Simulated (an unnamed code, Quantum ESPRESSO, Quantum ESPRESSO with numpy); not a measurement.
# Quantum ESPRESSO and the unnamed code on the carriers of SrCl2, part 3 of 4

How far can the band-edge numbers of SrCl2 be trusted? Compute them twice, with different programs.

Quantum ESPRESSO 7.5 and the unnamed code; DFT LDA, scalar-relativistic, plane waves, GBRV ultrasoft pseudopotentials (the session's first sound run).

So far. Step 2 (Ground state, Quantum ESPRESSO): At this level the gap is 5.10 eV on the k-mesh of the self-consistent run, which can miss the band edges. Step 4 (Effective masses, Quantum ESPRESSO): The refined gap is 5.101 eV, within a few meV of the value on the ground-state mesh.

### Step 5. Transport from the interpolated bands, Quantum ESPRESSO

Boltzmann transport with one relaxation time: doping only moves the chemical potential, and τ drops out of the Seebeck and Hall coefficients.

This step: DFT LDA, scalar-relativistic, plane waves, GBRV ultrasoft pseudopotentials (Quantum ESPRESSO with numpy post-processing).

This step gave:

| Item | Value |
| --- | --- |
| hole density-of-states mass at 300 K | 3.53 m_e, all valleys |
| electron density-of-states mass at 300 K | 1.46 m_e, all valleys; rough where light |
| gap used | 5.101 eV |

Mean of the diagonal. Table of Seebeck coefficient by n-type doping:

```csv
n-type doping (cm^-3),300 K (μV/K),600 K (μV/K),900 K (μV/K)
1.0e17,-742,-838,-894
1.0e18,-544,-640,-695
3.0e18,-450,-546,-601
1.0e19,-348,-442,-497
3.0e19,-257,-349,-403
1.0e20,-165,-250,-302
3.0e20,-98.4,-167,-213
1.0e21,-48.4,-91.9,-127
```

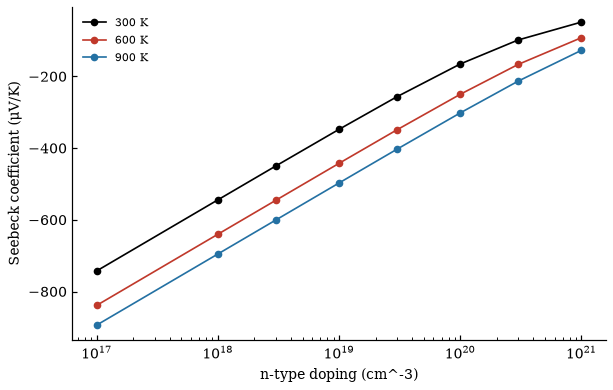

Seebeck coefficient against n-type doping.

Mean of the diagonal. Table of Seebeck coefficient by p-type doping:

```csv
p-type doping (cm^-3),300 K (μV/K),600 K (μV/K),900 K (μV/K)
1.0e17,865,950,1009
1.0e18,667,752,811
3.0e18,572,657,716
1.0e19,469,554,612
3.0e19,375,459,518
1.0e20,274,356,415
3.0e20,186,264,322
1.0e21,103,169,226
```

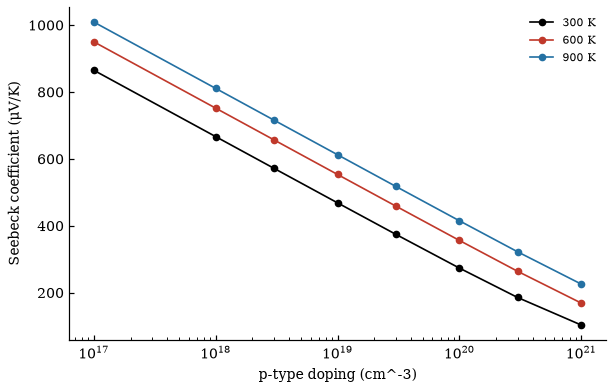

Seebeck coefficient, plotted against p-type doping.

Settings: bands on 14×14×14 points, 692 star functions (5 a point), sums on 90×90×90; no shift of the gap.

### Step 6. Deformation potentials, Quantum ESPRESSO

Levels of different cells share no zero. Differences between bands need none; single edges are taken against the potential at the nuclei and a deep semicore band.

This step gave:

```yaml
bulk_modulus: 44.3 GPa
conduction_volume_potential: 3.721 eV, from the deepest semicore band
valence_volume_potential: 2.832 eV, from the deepest semicore band
c11: 82 GPa
c12: 25.3 GPa
c44: 11.6 GPa
u_of_the_x_valleys: -0.168 eV, Herring-Vogt Xi_u of that conduction valley
effective_acoustic_potentials: 3.72 eV, electrons, as the scattering model takes them: the volume part, with a shear part where a uniaxial potential or b and d were obtained; below cubic symmetry the r.m.s. over the strain directions that were run, each counted once
volume_deformation_potential_of_the_gap: 0.889 eV, dE_gap/dlnV
pressure_coefficient_of_the_gap: -20.1 meV/GPa
```

Central differences at +-0.01; hydro per unit volume strain; trig: xy = yz = xz; mean over a degenerate set; potential at the nuclei: smooth potential under a Gaussian of 0.2 Å, mean over atoms; neither reference gives absolute potentials. Deformation, by row:

```csv
strain,band,point,kx (Å⁻¹),ky (Å⁻¹),kz (Å⁻¹),"dE/d(strain), from the electrostatic potential at the nuclei (eV)",the same from the deepest semicore band (eV),lowest branch less the mean (eV),highest branch less the mean (eV)
hydro,conduction,X,-0.924,0,0,1.338,3.721,-,-
hydro,conduction,Γ,0,0,0,-3.44,-1.057,-,-
hydro,valence,X,-0.924,0,0,0.448,2.832,-,-
zz,conduction,X,-0.924,0,0,1.396,3.783,-,-
zz,conduction,X,0,0,-0.924,1.228,3.615,-,-
zz,conduction,Γ,0,0,0,-3.415,-1.028,-,-
zz,valence,X,-0.924,0,0,2.674,5.061,-,-
zz,valence,X,0,0,-0.924,-4.001,-1.614,-,-
trig,conduction,X,-0.924,0,0,-0.054,-0.066,-,-
trig,conduction,Γ,0,0,0,0.009,-0.004,-,-
trig,valence,X,-0.924,0,0,-0.013,-0.025,-,-
```

One per cent more volume, by uniform scaling, moves the gap of 5.10 eV by +9 meV.

### Step 7. Zone-centre phonons and dielectric response, Quantum ESPRESSO

Polar scattering is set by the two dielectric constants and the longitudinal optical modes, which linear response at the zone centre gives.

This step: DFT LDA, scalar-relativistic, plane waves, GBRV ultrasoft pseudopotentials (Quantum ESPRESSO 7.5).

ph.in

```
phonons
 &inputph
    prefix='x',
    outdir='./tmp',
    fildyn='g.dyn',
    tr2_ph=1.0d-16,
    epsil=.true.,
 /
0.000000000 0.000000000 0.000000000
```

scf.in

```
 &control
    calculation='scf',
    prefix='x',
    outdir='./tmp',
    pseudo_dir='./pseudo',
    tprnfor=.true.,
    tstress=.true.,
 /
 &system
    ibrav=0,
    nat=3,
    ntyp=2,
    ecutwfc=40.0,
    ecutrho=240.0,
    occupations='fixed',
    nbnd=14,
 /
 &electrons
    conv_thr=1.0d-12,
    mixing_beta=0.7,
    electron_maxstep=100,
 /
ATOMIC_SPECIES
 Sr     87.6200  Sr.upf
 Cl     35.4500  Cl.upf
CELL_PARAMETERS angstrom
     0.000000000    3.399473375    3.399473375
     3.399473375    0.000000000    3.399473375
     3.399473375    3.399473375    0.000000000
ATOMIC_POSITIONS crystal
 Sr     0.000000000   0.000000000   0.000000000
 Cl     0.250000000   0.250000000   0.250000000
 Cl     0.750000000   0.750000000   0.750000000
K_POINTS automatic
 6 6 6 0 0 0
```

The run is started by

```sh
> OMP_NUM_THREADS=1 mpirun -n 4 ph.x -nk 4 -in ph.in > ph.out
```

Log:

```text
[banner, memory and clock lines left out]
Program PHONON v.7.5

     ./tmp/x.save/

     IMPORTANT: XC functional enforced from input :
     Exchange-correlation= PZ
                           (   1   1   0   0   0   0   0)
     Any further DFT definition will be discarded
     Please, verify this is what you really want

     G-vector sticks info

     Check: negative core charge=   -0.000003

     negative rho (up, down):  9.375E-02 0.000E+00
     Reading collected, re-writing distributed wavefunctions in ./tmp/

     Number and degeneracy of irreps per q-point
       N         xq(1)         xq(2)         xq(3)   N irreps
       1   0.000000000   0.000000000   0.000000000       3
        3   3   3

     Calculation of q =    0.0000000   0.0000000   0.0000000

     phonons

     bravais-lattice index     =            0
     lattice parameter (alat)  =       9.0850  a.u.
     unit-cell volume          =     530.2266 (a.u.)^3
     number of atoms/cell      =            3
     number of atomic types    =            2
     kinetic-energy cut-off    =      40.0000  Ry
     charge density cut-off    =     240.0000  Ry
     convergence threshold     =      1.0E-16
     beta                      =       0.7000
     number of iterations used =            4
     Exchange-correlation= PZ
                           (   1   1   0   0   0   0   0)

     celldm(1)=    9.08501  celldm(2)=    0.00000  celldm(3)=    0.00000
     celldm(4)=    0.00000  celldm(5)=    0.00000  celldm(6)=    0.00000

     crystal axes: (cart. coord. in units of alat)
               a(1) = (  0.0000  0.7071  0.7071 )
               a(2) = (  0.7071  0.0000  0.7071 )
               a(3) = (  0.7071  0.7071  0.0000 )

     reciprocal axes: (cart. coord. in units 2 pi/alat)
               b(1) = ( -0.7071  0.7071  0.7071 )
               b(2) = (  0.7071 -0.7071  0.7071 )
               b(3) = (  0.7071  0.7071 -0.7071 )

     Atoms inside the unit cell:

     Cartesian axes

     site n.  atom      mass           positions (alat units)
        1  Sr     87.6200   tau(    1) = (    0.00000    0.00000    0.00000  )
        2  Cl     35.4500   tau(    2) = (    0.35355    0.35355    0.35355  )
        3  Cl     35.4500   tau(    3) = (    1.06066    1.06066    1.06066  )

     Computing dynamical matrix for
                    q = (   0.0000000   0.0000000   0.0000000 )

     49 Sym.Ops. (with q -> -q+G )

     G cutoff =  501.7675  (  33319 G-vectors)     FFT grid: ( 45, 45, 45)
     G cutoff =  334.5117  (  18149 G-vectors)  smooth grid: ( 40, 40, 40)
     number of k points=    16
                       cart. coord. in units 2pi/alat
        k(    1) = (   0.0000000   0.0000000   0.0000000), wk =   0.0092593
        k(    2) = (   0.1178511   0.1178511  -0.1178511), wk =   0.0740741
        k(    3) = (   0.2357023   0.2357023  -0.2357023), wk =   0.0740741
        k(    4) = (  -0.3535534  -0.3535534   0.3535534), wk =   0.0370370
        k(    5) = (   0.2357023   0.0000000  -0.0000000), wk =   0.0555556
        k(    6) = (   0.3535534   0.1178511  -0.1178511), wk =   0.2222222
        k(    7) = (  -0.2357023  -0.4714045   0.4714045), wk =   0.2222222
        k(    8) = (  -0.1178511  -0.3535534   0.3535534), wk =   0.2222222
        k(    9) = (   0.0000000  -0.2357023   0.2357023), wk =   0.1111111
        k(   10) = (   0.4714045   0.0000000  -0.0000000), wk =   0.0555556
        k(   11) = (  -0.1178511  -0.5892557   0.5892557), wk =   0.2222222
        k(   12) = (  -0.0000000  -0.4714045   0.4714045), wk =   0.1111111
        k(   13) = (  -0.7071068   0.0000000   0.0000000), wk =   0.0277778
        k(   14) = (  -0.2357023  -0.4714045   0.7071068), wk =   0.2222222
        k(   15) = (  -0.1178511  -0.3535534   0.5892557), wk =   0.2222222
        k(   16) = (  -0.7071068   0.2357023   0.0000000), wk =   0.1111111

     PseudoPot. # 1 for Sr read from file:
     ./pseudo/Sr.upf
     Pseudo is Ultrasoft + core correction, Zval = 10.0
     Using radial grid of  883 points,  6 beta functions with:
                l(1) =   0
                l(2) =   0
                l(3) =   1
                l(4) =   1
                l(5) =   2
                l(6) =   2
     Q(r) pseudized with  6 coefficients,  rinner =    1.400   1.400   1.400
                                                       1.400   1.400

     PseudoPot. # 2 for Cl read from file:
     ./pseudo/Cl.upf
     Pseudo is Ultrasoft + core correction, Zval =  7.0
     Using radial grid of  909 points,  6 beta functions with:
                l(1) =   0
                l(2) =   0
                l(3) =   1
                l(4) =   1
                l(5) =   2
                l(6) =   2
     Q(r) pseudized with  8 coefficients,  rinner =    1.300   1.300   1.300
                                                       1.300   1.300

     Mode symmetry, O_h (m-3m)  point group:

     Electric field:
     Dielectric constant
     Born effective charges as d Force / d E

     Atomic displacements:
     There are    3 irreducible representations

     Representation     1      3 modes -  To be done

     Representation     2      3 modes -  To be done

     Representation     3      3 modes -  To be done

     Alpha used in Ewald sum =   2.3000

     negative rho (up, down):  9.375E-02 0.000E+00

     Electric Fields Calculation

      thresh= 1.000E-02 alpha_mix =  0.700 |ddv_scf|^2 =  1.108E-07

      thresh= 3.329E-05 alpha_mix =  0.700 |ddv_scf|^2 =  1.077E-08

      thresh= 1.038E-05 alpha_mix =  0.700 |ddv_scf|^2 =  1.405E-10

      thresh= 1.185E-06 alpha_mix =  0.700 |ddv_scf|^2 =  7.938E-12

      thresh= 2.817E-07 alpha_mix =  0.700 |ddv_scf|^2 =  1.713E-13

      thresh= 4.138E-08 alpha_mix =  0.700 |ddv_scf|^2 =  1.373E-16

      thresh= 1.172E-09 alpha_mix =  0.700 |ddv_scf|^2 =  6.153E-18

     End of electric fields calculation

          Dielectric constant in cartesian axis

          (       3.133421071       0.000000000       0.000000000 )
          (       0.000000000       3.133421071       0.000000000 )
          (       0.000000000       0.000000000       3.133421071 )

          Effective charges (d Force / dE) in cartesian axis without acoustic sum rule applied (asr)

           atom    1  Sr    Mean Z*:        2.48723
      Ex  (        2.48723       -0.00000        0.00000 )
      Ey  (       -0.00000        2.48723       -0.00000 )
      Ez  (        0.00000       -0.00000        2.48723 )
           atom    2  Cl    Mean Z*:       -1.24492
      Ex  (       -1.24492       -0.00000       -0.00000 )
      Ey  (       -0.00000       -1.24492       -0.00000 )
      Ez  (       -0.00000       -0.00000       -1.24492 )
           atom    3  Cl    Mean Z*:       -1.24492
      Ex  (       -1.24492       -0.00000       -0.00000 )
      Ey  (       -0.00000       -1.24492       -0.00000 )
      Ez  (       -0.00000       -0.00000       -1.24492 )

          Effective charges Sum: Mean:       -0.00260
             -0.00260       -0.00000       -0.00000
             -0.00000       -0.00260       -0.00000
             -0.00000       -0.00000       -0.00260

          Effective charges (d Force / dE) in cartesian axis with asr applied:
           atom    1  Sr    Mean Z*:        2.48810
      E*x (        2.48810        0.00000        0.00000 )
      E*y (        0.00000        2.48810        0.00000 )
      E*z (        0.00000        0.00000        2.48810 )
           atom    2  Cl    Mean Z*:       -1.24405
      E*x (       -1.24405        0.00000       -0.00000 )
      E*y (       -0.00000       -1.24405        0.00000 )
      E*z (       -0.00000       -0.00000       -1.24405 )
           atom    3  Cl    Mean Z*:       -1.24405
      E*x (       -1.24405       -0.00000       -0.00000 )
      E*y (       -0.00000       -1.24405       -0.00000 )
      E*z (       -0.00000       -0.00000       -1.24405 )

     Representation #   1 modes #   1   2   3

     Self-consistent Calculation

      thresh= 1.000E-02 alpha_mix =  0.700 |ddv_scf|^2 =  3.567E-07

      thresh= 5.973E-05 alpha_mix =  0.700 |ddv_scf|^2 =  8.854E-08

      thresh= 2.976E-05 alpha_mix =  0.700 |ddv_scf|^2 =  1.880E-10

      thresh= 1.371E-06 alpha_mix =  0.700 |ddv_scf|^2 =  3.237E-12

      thresh= 1.799E-07 alpha_mix =  0.700 |ddv_scf|^2 =  1.258E-14

      thresh= 1.122E-08 alpha_mix =  0.700 |ddv_scf|^2 =  2.173E-17

     End of self-consistent calculation

     Convergence has been achieved

     Representation #   2 modes #   4   5   6

     Self-consistent Calculation

      thresh= 1.000E-02 alpha_mix =  0.700 |ddv_scf|^2 =  1.315E-07

      thresh= 3.626E-05 alpha_mix =  0.700 |ddv_scf|^2 =  1.782E-08

      thresh= 1.335E-05 alpha_mix =  0.700 |ddv_scf|^2 =  1.599E-10

[...]
thresh= 1.319E-09 alpha_mix =  0.700 |ddv_scf|^2 =  6.066E-18

     End of self-consistent calculation

     Convergence has been achieved

     Representation #   3 modes #   7   8   9

     Self-consistent Calculation

      thresh= 1.000E-02 alpha_mix =  0.700 |ddv_scf|^2 =  3.502E-07

      thresh= 5.917E-05 alpha_mix =  0.700 |ddv_scf|^2 =  3.822E-08

      thresh= 1.955E-05 alpha_mix =  0.700 |ddv_scf|^2 =  3.278E-10

      thresh= 1.811E-06 alpha_mix =  0.700 |ddv_scf|^2 =  1.426E-11

      thresh= 3.776E-07 alpha_mix =  0.700 |ddv_scf|^2 =  3.637E-13

      thresh= 6.031E-08 alpha_mix =  0.700 |ddv_scf|^2 =  8.767E-16

      thresh= 2.961E-09 alpha_mix =  0.700 |ddv_scf|^2 =  1.308E-17

     End of self-consistent calculation

     Convergence has been achieved

     Number of q in the star =    1
     List of q in the star:
          1   0.000000000   0.000000000   0.000000000

          Dielectric constant in cartesian axis

          (       3.133421071       0.000000000       0.000000000 )
          (       0.000000000       3.133421071       0.000000000 )
          (       0.000000000       0.000000000       3.133421071 )

          Effective charges (d Force / dE) in cartesian axis without acoustic sum rule applied (asr)

           atom    1  Sr    Mean Z*:        2.48723
      Ex  (        2.48723       -0.00000        0.00000 )
      Ey  (       -0.00000        2.48723       -0.00000 )
      Ez  (        0.00000       -0.00000        2.48723 )
           atom    2  Cl    Mean Z*:       -1.24492
      Ex  (       -1.24492       -0.00000       -0.00000 )
      Ey  (       -0.00000       -1.24492       -0.00000 )
      Ez  (       -0.00000       -0.00000       -1.24492 )
           atom    3  Cl    Mean Z*:       -1.24492
      Ex  (       -1.24492       -0.00000       -0.00000 )
      Ey  (       -0.00000       -1.24492       -0.00000 )
      Ez  (       -0.00000       -0.00000       -1.24492 )

          Effective charges Sum: Mean:       -0.00260
             -0.00260       -0.00000       -0.00000
             -0.00000       -0.00260       -0.00000
             -0.00000       -0.00000       -0.00260

          Effective charges (d Force / dE) in cartesian axis with asr applied:
           atom    1  Sr    Mean Z*:        2.48810
      E*x (        2.48810        0.00000        0.00000 )
      E*y (        0.00000        2.48810        0.00000 )
      E*z (        0.00000        0.00000        2.48810 )
           atom    2  Cl    Mean Z*:       -1.24405
      E*x (       -1.24405        0.00000       -0.00000 )
      E*y (       -0.00000       -1.24405        0.00000 )
      E*z (       -0.00000       -0.00000       -1.24405 )
           atom    3  Cl    Mean Z*:       -1.24405
      E*x (       -1.24405       -0.00000       -0.00000 )
      E*y (       -0.00000       -1.24405       -0.00000 )
      E*z (       -0.00000       -0.00000       -1.24405 )

     Diagonalizing the dynamical matrix

     q = (    0.000000000   0.000000000   0.000000000 )

 **************************************************************************
     freq (    1) =      -0.148483 [THz] =      -4.952844 [cm-1]
     freq (    2) =      -0.148483 [THz] =      -4.952844 [cm-1]
     freq (    3) =      -0.148483 [THz] =      -4.952844 [cm-1]
     freq (    4) =       4.658768 [THz] =     155.399771 [cm-1]
     freq (    5) =       4.658768 [THz] =     155.399771 [cm-1]
     freq (    6) =       4.658768 [THz] =     155.399771 [cm-1]
     freq (    7) =       5.742108 [THz] =     191.536120 [cm-1]
     freq (    8) =       5.742108 [THz] =     191.536120 [cm-1]
     freq (    9) =       5.742108 [THz] =     191.536120 [cm-1]
 **************************************************************************

     Mode symmetry, O_h (m-3m)  point group:

     freq (   1-   3) =         -5.0  [cm-1]   --> T_1u G_15  G_4- I
     freq (   4-   6) =        155.4  [cm-1]   --> T_1u G_15  G_4- I
     freq (   7-   9) =        191.5  [cm-1]   --> T_2g G_25' G_5+ R
```

ε∞:

```
3.13 0.00 0.00
0.00 3.13 0.00
0.00 0.00 3.13
```

Born charge (rows field, columns displacement), before the sum rule (e), principal values of the symmetric part by kind of site:

```csv
atom,atoms with these values,low,middle,high,mean
Sr1,1,2.49,2.49,2.49,2.49
Cl2,2,-1.24,-1.24,-1.24,-1.24
```

In full for Cl2:

```
-1.24  0.00  0.00
 0.00 -1.24  0.00
 0.00  0.00 -1.24
```

Normalised displacements of the dynamical-matrix file; no sum rule. The modes at Γ (shares of kinetic energy by element, %):

```csv
mode,frequency (cm⁻¹),symmetry,Sr %,Cl %
1,-5.0,T_1u G_15 G_4- I,55,45
2,-5.0,T_1u G_15 G_4- I,55,45
3,-5.0,T_1u G_15 G_4- I,55,45
4,155.4,T_1u G_15 G_4- I,45,55
5,155.4,T_1u G_15 G_4- I,45,55
6,155.4,T_1u G_15 G_4- I,45,55
7,191.5,T_2g G_25' G_5+ R,0,100
8,191.5,T_2g G_25' G_5+ R,0,100
9,191.5,T_2g G_25' G_5+ R,0,100
```

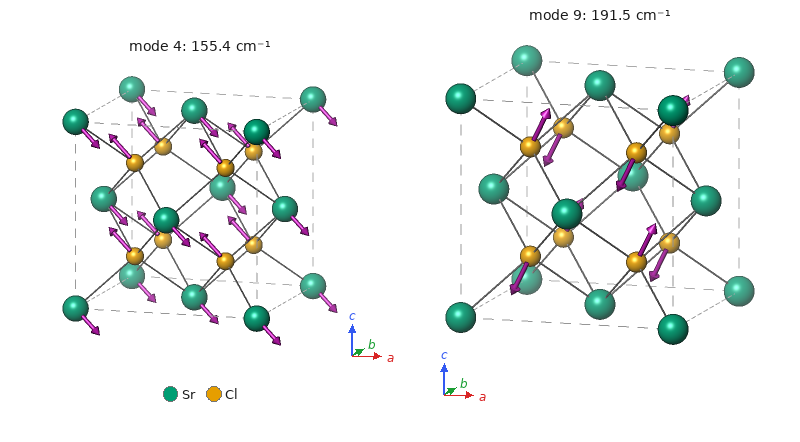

Displacement patterns of modes 4 and 9 at Γ; arrows are exaggerated. Some periodic images of atoms are drawn too.

### Step 8. Modes, infrared intensities and the static constant, Quantum ESPRESSO

The dynamical matrix is diagonalised with the sum rule, and the modes' dipoles give the ionic part of the static constant.

dynmat.in

```
 &input
    fildyn='g.dyn',
    asr='simple',
    fileig='dynmat.eig',
    lperm=.true.,
 /
```

The run is started by

```sh
> dynmat.x -in dynmat.in > dynmat.out
```

Log:

```text
[banner, memory and clock lines left out]
Program DYNMAT v.7.5

     Reading Dynamical Matrix from file g.dyn
     ...Force constants read
     ...epsilon and Z* read
     A direction for q was not specified:TO-LO splitting will be absent

     Polarizability (A^3 units)
     multiply by 0.584406 for Clausius-Mossotti correction
        13.339257    0.000000    0.000000
         0.000000   13.339257    0.000000
         0.000000    0.000000   13.339257

     IR activities are in (D/A)^2/amu units

# mode   [cm-1]    [THz]      IR
    1     -0.00   -0.0000    0.0000
    2     -0.00   -0.0000    0.0000
    3      0.00    0.0000    0.0000
    4    155.48    4.6611    3.6445
    5    155.48    4.6611    3.6445
    6    155.48    4.6611    3.6445
    7    191.60    5.7439    0.0000
    8    191.60    5.7439    0.0000
    9    191.60    5.7439    0.0000

Electronic dielectric permittivity tensor (relative, adimensional)
         3.133421    0.000000    0.000000
         0.000000    3.133421    0.000000
         0.000000    0.000000    3.133421

 ... with zone-center polar mode contributions
         7.225931    0.000000    0.000000
         0.000000    7.225931   -0.000000
         0.000000   -0.000000    7.225931

00     0.000000   0.000000   )
 ( -0.674301   0.000000    -0.197315   0.000000    -0.079908   0.000000   )
 (  0.674301   0.000000     0.197315   0.000000     0.079908   0.000000   )
     freq (    9) =       5.743912 [THz] =     191.596265 [cm-1]
 ( -0.000000   0.000000    -0.000000   0.000000     0.000000   0.000000   )
 ( -0.197816   0.000000     0.678837   0.000000    -0.006971   0.000000   )
 (  0.197816   0.000000    -0.678837   0.000000     0.006971   0.000000   )
 **************************************************************************
```

Unit eigenvectors of the mass-weighted matrix after the sum rule; no LO-TO term. Modes at Γ, with each element's share of the kinetic energy:

```csv
mode,frequency (cm⁻¹),symmetry,Sr %,Cl %
1,0.0,T_1u G_15 G_4- I,55,45
2,0.0,T_1u G_15 G_4- I,55,45
3,0.0,T_1u G_15 G_4- I,55,45
4,155.5,T_1u G_15 G_4- I,45,55
5,155.5,T_1u G_15 G_4- I,45,55
6,155.5,T_1u G_15 G_4- I,45,55
7,191.6,T_2g G_25' G_5+ R,0,100
8,191.6,T_2g G_25' G_5+ R,0,100
9,191.6,T_2g G_25' G_5+ R,0,100
```

Each mode apart, no LO-TO term. Lines of the infrared spectrum (strongest = 100):

```csv
position (cm⁻¹),lines merged,label,"IR intensity, relative"
155,3,T_1u G_15 G_4- I,100
192,3,T_2g G_25' G_5+ R,0.0
```

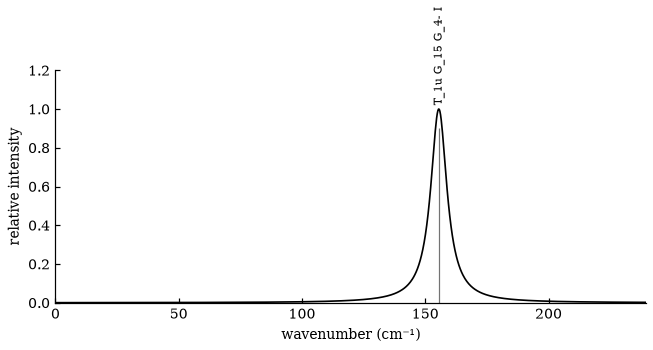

The infrared spectrum, broadened with Lorentzians of width 8 cm⁻¹; bars mark the lines.

ε₀ (ions relaxed, fixed cell):

```
7.23 0.00 0.00
0.00 7.23 0.00
0.00 0.00 7.23
```

[end of part 3 of 4]

[Launcher and loader lines and one remark on files are left out of these logs.]

[Logs are printed without paths, hosts, clocks, repeated set-up lines and the standing remarks that a program may print on its own settings, such as how far it seeks lower states.]

[Hosts, paths, dates, database ids (printed as entryN), source tags and the programs' standing remarks are cut or masked in the printed files.]
